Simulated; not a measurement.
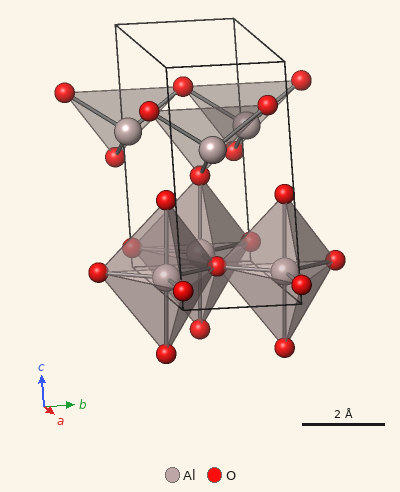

The input geometry (polyhedral view of the cell 2 times as large as that of the calculation, set on its symmetry axes, seen slightly off an axis; polyhedra are completed across the faces of the cell). An atom can appear more than once, as a periodic image.

## Al2O3: single-point calculation

- system: Al2O3 (Cm, 5 atoms in the cell)
- method: DFT LDA, scalar-relativistic, plane waves, PAW, PAW set soft_1, no spin polarisation

The structure derives from a Materials Project entry. Figures and captions count atoms from 1; the log counts them from 0 in places.

Log:
```
Warning: [file] the record states the generating functional pbe (its physics header spells it `PBE`), which answers neither for hamiltonian.xc's functional nor for the lda family's — results may be inconsistent (PPs are generated against a specific XC)
Warning: [file] the record states the generating functional pbe (its physics header spells it `PBE`), which answers neither for hamiltonian.xc's functional nor for the lda family's — results may be inconsistent (PPs are generated against a specific XC)
basis.fft_grid_basis auto: the FFT boxes are laid along the combinations [[1, -1, 0], [0, 1, 0], [0, -1, 1]] of the cell's own vectors, 2.988, 5.971 and 2.988 Å long. The dense box has 20×40×20 points. Along the cell's own vectors, as sized, it would have 40×40×40, 4.00 times as many. Of the 2 symmetry operations that the crystal satisfies within crystal.symmetry.tolerance (time reversal apart; of a slab, those that keep its plane) the dense box along the cell's own vectors carries 2, and the one as laid loses 1 of those. basis.fft_grid_basis: typed keeps the cell's own vectors: state it where this run's energies or levels are differenced outside the engine with another run's, or held beside a run that keeps those vectors. Those combinations have planes normal to reciprocal vector 3, as the cell's own vectors have. Each planar average written beside output.write_density, output.write_potential has a row for each plane of the box: 20. The volumetric files lie along those combinations, not along the cell's own vectors: a cube or XSF file states them, and fields.json those of NumPy files.
Engine: dft, aarch64-unknown-linux-gnu
Pseudopotentials: kind: paw
Pseudopotential: Al, paw, valence charge 3, recommended cutoff 420 eV (normal), [file]
Pseudopotential: O, paw, valence charge 6, recommended cutoff 420 eV (normal), [file]
Functional definition: SPW92
  exchange = slater_x
  correlation = pw_c
Crystal: 5 atoms, lattice volume = 44.210 Å³
Basis set: ecut = 420 eV, 817 PW (Γ), FFT grids on a1−a2, a2, −a2+a3
Bands: 17, of which v1, the nominal top of the filled ones, is band 12 counted from 1 (11 counted from 0)
Symmetry: 2 space group operations
Space group: Cm (ITA 8), of the structure as read, at distance tolerance 3.5e-5 Å
k-points: 205 of 729 (time reversal used)
Non-local potential: Al, projectors of the file, l = 0: 2, l = 1: 2, l = 2: 1
Non-local potential: O, projectors of the file, l = 0: 2, l = 1: 2, l = 2: 1
PAW form: soft (Blöchl's): semilocal exchange-correlation on the pseudo side does not see the compensation charge
PAW frozen core: Al, regenerated for the run's functional, and the local potential with it (the file was generated under x = pbe(κ = 0.804, μ = 0.2195149727645171), c = pbe(β = 0.06672455060314922))
PAW frozen core: O, regenerated for the run's functional, and the local potential with it (the file was generated under x = pbe(κ = 0.804, μ = 0.2195149727645171), c = pbe(β = 0.06672455060314922))
PAW one-centre angular grid: Al, 110 points (default); XC on 64 Gauss nodes
PAW one-centre angular grid: O, 110 points (default); XC on 64 Gauss nodes
Initial density: superposition of atomic densities (chi_scale 0.1, normalization cell, long waves kept (reshape's long-wave potential 0.01 eV rms))
Initial wavefunctions: pseudopotential atomic-orbital guess
Functional: x = slater, c = lda
SCF iter   1: F=—  HF=-2701.080698 eV  |F-HF|=—  |Δ(HF+E_count)|=         —  Δρ=1.40e-1  dr2=8.16e0  ethr=3.10e-3  ⟨swp⟩=6.1  Hψ=19669  notcnv=0
preconditioner: auto → none  [insulator: Δε(μ)=6.098 eV  Ē_g=17.867 eV  σ=0.050 eV  W_gap=1.00  n_scr=10 (ndim 8)  ℏωp=27.4 eV  f_vac=0.000  D(μ)=0.00/eV (n_scr^D=0)  ε∞_Penn≈3.3]
SCF iter   2: F=—  HF=-2698.513868 eV  |F-HF|=—  |Δ(HF+E_count)|=    2.57e0  Δρ=3.54e-2  dr2=3.24e-1  ethr=3.10e-3  ⟨swp⟩=2.8  Hψ=8745  notcnv=0  defer=205
SCF iter   3: F=—  HF=-2698.405691 eV  |F-HF|=—  |Δ(HF+E_count)|=   1.08e-1  Δρ=1.31e-2  dr2=4.34e-2  ethr=1.35e-3  ⟨swp⟩=2.0  Hψ=3872  notcnv=0  defer=205
SCF iter   4: F=—  HF=-2698.392316 eV  |F-HF|=—  |Δ(HF+E_count)|=   1.34e-2  Δρ=9.35e-4  dr2=2.20e-4  ethr=1.81e-4  ⟨swp⟩=2.7  Hψ=5311  notcnv=0  defer=205
SCF iter   5: F=—  HF=-2698.392276 eV  |F-HF|=—  |Δ(HF+E_count)|=   3.92e-5  Δρ=2.63e-4  dr2=1.71e-5  ethr=9.17e-7  ⟨swp⟩=2.0  Hψ=5569  notcnv=0  defer=205
SCF iter   6: F=—  HF=-2698.392273 eV  |F-HF|=—  |Δ(HF+E_count)|=   3.53e-6  Δρ=4.23e-5  dr2=3.02e-7  ethr=7.13e-8  ⟨swp⟩=2.1  Hψ=5148  notcnv=0  defer=205
SCF iter   7: F=-2698.392273 eV  HF=-2698.392273 eV  |F-HF|=7.19e-9  |Δ(HF+E_count)|=   3.35e-8  Δρ=7.88e-6  dr2=1.13e-8  ethr=4.17e-10  ⟨swp⟩=13.2  Hψ=26408  notcnv=0
SCF 1 converged in 7 iterations: F = -2698.392273 eV  dr2 = 1.13e-8
  greatest PAW one-centre occupation: 0.859 electrons in one spin orbital (limit 2), on the O atom at site 4 (counted from 0), in its partial waves of l = 0
```

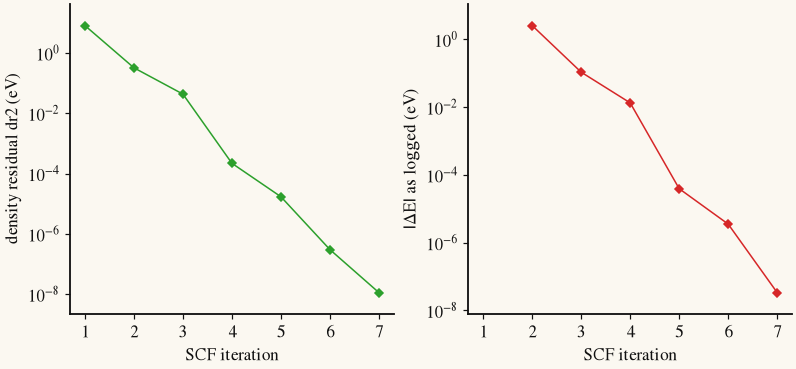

Convergence of the self-consistent field: density residual dr2 and size of the energy change against the SCF iteration. The residual falls at every step.

```
SCF converged after 7 iterations
Free energy (F): -2698.392273 eV
Harris-Foulkes:  -2698.392273 eV  (|F-HF|=7.19e-9)
Internal energy: -2698.392273 eV  (E = F + TS)
E sigma→0 (E₀):  -2698.392273 eV
Fermi energy:    9.720178 eV
--- Per-component energies (eV) ---
  E_band       = 13.660126
  E_kinetic    = 570.239644
  E_local      = -1033.833017  (includes V_loc(G=0)·N_el)
  E_nonlocal   = 185.996483
  E_hartree    = 387.439860
  E_xc         = -291.870010
  E_vxc        = -338.054833  (∫ρ·V_xc dr)
  E_paw        = -1349.684491  (= ΣΔE_a)
  E_vpaw       = -145.568077  (= ΣTr[D̂ρ^β])
  E_aug_tail   = 0.002468  (compensation charges beyond the density's cutoff)
  E_ewald      = -1167.085408
  E_core_change = 0.402198  (= ΣΔE_core)
  E_smearing   = -0.000000  (= −TS)
  E_closure    = -0.000000  (closes the sum)
  Σ components = -2698.392273   (vs F -2698.392273, Δ=0.00e0)
--- Forces (eV/Å), atoms counted from 1 ---
  atom   1  Al     4.94919558     2.85741940    -2.54321740
  atom   2  Al    -0.06195711    -0.03577095    -0.04795574
  atom   3  O      0.03815358     0.02202798     0.03168725
  atom   4  O     -0.46751678    -0.26992094    -0.75565166
  atom   5  O     -4.45793070    -2.57378749     3.31519403
  max |Σ_I F_I| component: 5.65e-5 eV/Å
--- Stress (GPa, compression-positive) ---
       20.170573       8.848104     -14.463041
        8.848104       9.953663      -8.350240
      -14.463040      -8.350240      13.343042
  P = ⅓ Tr σ = 14.4891 GPa (144.891 kbar)
--- Band table (eV; the first three rows and the last of 205) ---
  k-point 0: bands = ["-12.0858", "-10.3003", "-9.2404", "2.4855", "2.8763", "3.7187", "3.7305", "5.3108", "5.4976", "6.5914", "6.8565", "7.5199", "11.9205", "15.0124", "15.3271", "19.9886", "20.2005"]
  k-point 1: bands = ["-11.9510", "-10.2326", "-9.1854", "2.1653", "2.7846", "3.6395", "3.7195", "5.1170", "5.3773", "6.0925", "6.8840", "7.3649", "12.5891", "15.2164", "15.7537", "19.5766", "20.0478"]
  k-point 2: bands = ["-11.5783", "-10.0494", "-9.0665", "1.4413", "2.4270", "3.4337", "3.5637", "4.5486", "5.1406", "5.5632", "6.8349", "7.0368", "13.8248", "15.3164", "16.7365", "18.7822", "19.5326"]
  k-point 204: bands = ["-10.6426", "-9.6625", "-9.0533", "0.2276", "1.6894", "2.5891", "3.1077", "4.1427", "4.4647", "5.5141", "6.4027", "6.6779", "14.4345", "15.4221", "17.3583", "19.0070", "19.6336"]
```

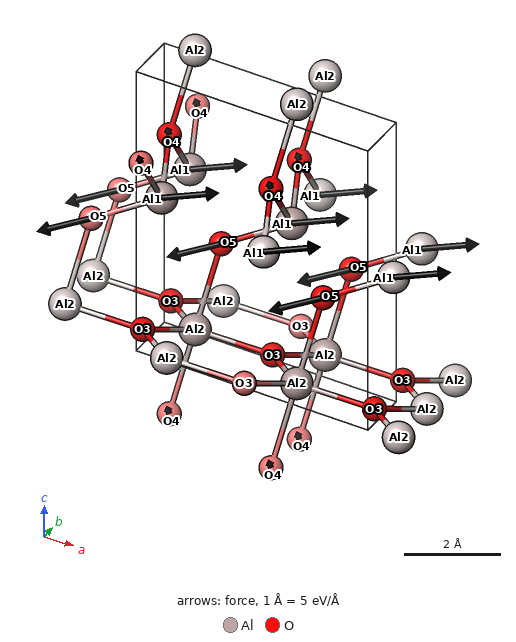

Forces on the atoms as black arrows (ball-and-stick view of the cell 2 times as large as that of the calculation, set on its symmetry axes, seen slightly off an axis; neighbours outside the cell are drawn fainter; atoms are numbered from 1 in the order of the input); the smallest are left out. The largest act on Al1 (6.26 eV/Å); O5 (6.12 eV/Å). The geometry is not a stationary point of this energy.

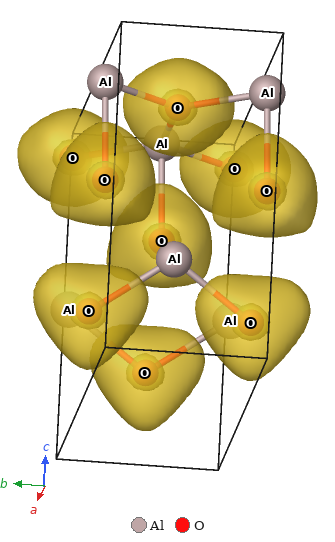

Isosurface of the ELF at 0.65 (yellow), seen at an oblique angle. Core shells and regions of very low density are left out. Sticks mark near contacts. The outline is the cell set on symmetry axes. Values along the shortest contacts: Al–O (1.59 Å): the ELF is about 0.85 at the midpoint. Al–O (1.73 Å): the ELF is about 0.80 at the midpoint. Core electrons are frozen (PAW), so the fields are smoothed inside the atomic spheres.

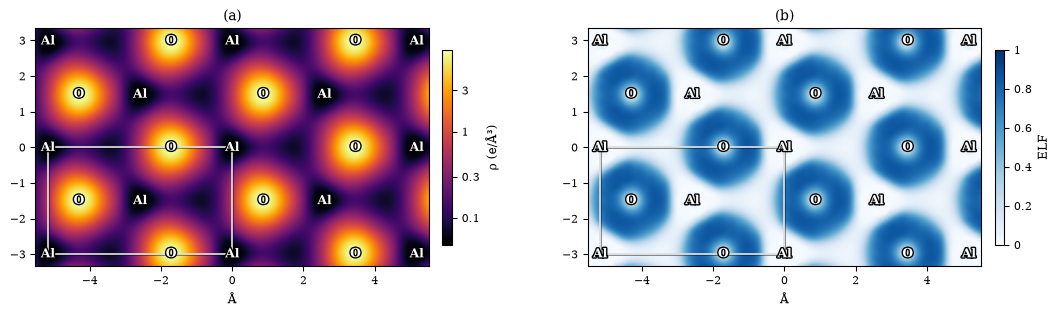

(a) valence electron density; (b) ELF on the (001) plane of the conventional cell. The section cuts through Al and O sites. Al–O (1.73 Å): the density is about 0.82 e/Å³ at the midpoint; the ELF is about 0.85 at the midpoint. Away from the nuclei the density in this plane falls to 0.07 e/Å³ at its lowest.

The run was set up as follows.

Input:
```yaml
crystal:
  lattice:
    - [1.4941507754, 0.8626483524, 5.7166928801]
    - [-1.4941507754, 0.8626483524, 5.7166928801]
    - [0.0, -1.7252967048, 5.7166928801]
  atoms:
    - { symbol: Al, position: [0.6418297581, 0.8896132256, 0.8896132256] }
    - { symbol: Al, position: [0.3066502201, 0.3066502201, 0.3066502201] }
    - { symbol: O, position: [0.9718648741, 0.9718648741, 0.9718648741] }
    - { symbol: O, position: [0.4178966026, 0.4178966026, 0.4178966026] }
    - { symbol: O, position: [0.1935685468, 0.1935685468, 0.1935685468] }
basis:
  ecutwfc: 420
kpoints:
  mp_grid: { grid: [9, 9, 9] }
hamiltonian:
  xc: lda
  pseudopotentials: { kind: paw, paw: { folder: soft_1 } }
scf:
  occupations: { method: gaussian, width: 0.05 }
output:
  forces: true
  stress: true
  eigenvalues: true
  write_density: true
  write_potential: true
  elf: true
  volumetric_format: npy
```

Command:
```bash
dft run input.yaml --threads 2 --pin off --max-ram 4096MiB --backend cpu --events-out ev --progress --plain --runs-dir out
```

Summary:

- outcome: converged
- space group (tolerance 0.01 Å): Cm (8)
- electrons treated: 24
- free energy: −2698.3923 eV
- Fermi energy: 9.720 eV
- gap on the k-point mesh: 4.40 eV
- pressure: 14.49 GPa
- largest force (length of the vector): 6.255 eV/Å
- hardware: 2 threads of Arm Neoverse N1, 98 GiB of memory available, shared host
- wall time: 19 s (CPU time 37 s)
- peak memory: 0.42 GiB

Notes:

Warnings of the run: the PAW datasets were made with another functional.
